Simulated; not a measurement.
# Bands of Cu₃N along high-symmetry lines

Cu₃N (space group Pm3̄m, No. 221), a = 3.807 Å. The bands below were taken from a PBEsol calculation by the program (a plane-wave cutoff of 600 eV and 6 × 6 × 6 k-points). Dots are the computed points. Zero is the top of the valence band.

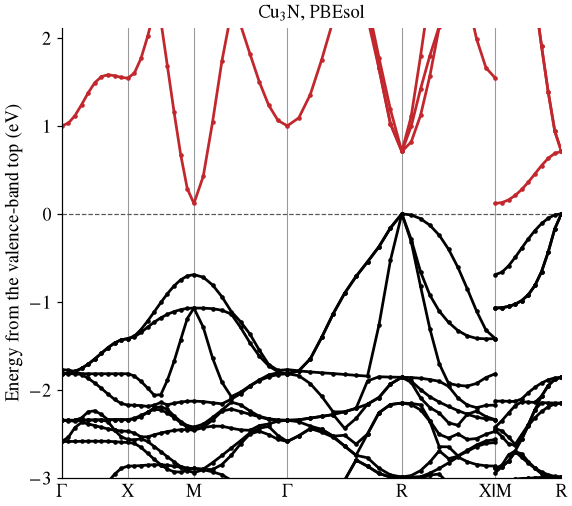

Along this path the valence-band top lies at R and the conduction-band bottom at M. The gap between them is 0.12 eV and indirect; the smallest vertical gap is 0.65 eV, between M and R (about 50 % of the way from M). Gaps from PBEsol tend to fall short of measured ones, often by a third or more.

Cost of the run (SCF, optical response and bands, PBEsol, Cu3N, 4 atoms, k-mesh 6×6×6, cutoff 600 eV, dense mesh 10×10×10): 33 s of wall time on 4 threads of Arm Neoverse V1, shared host.
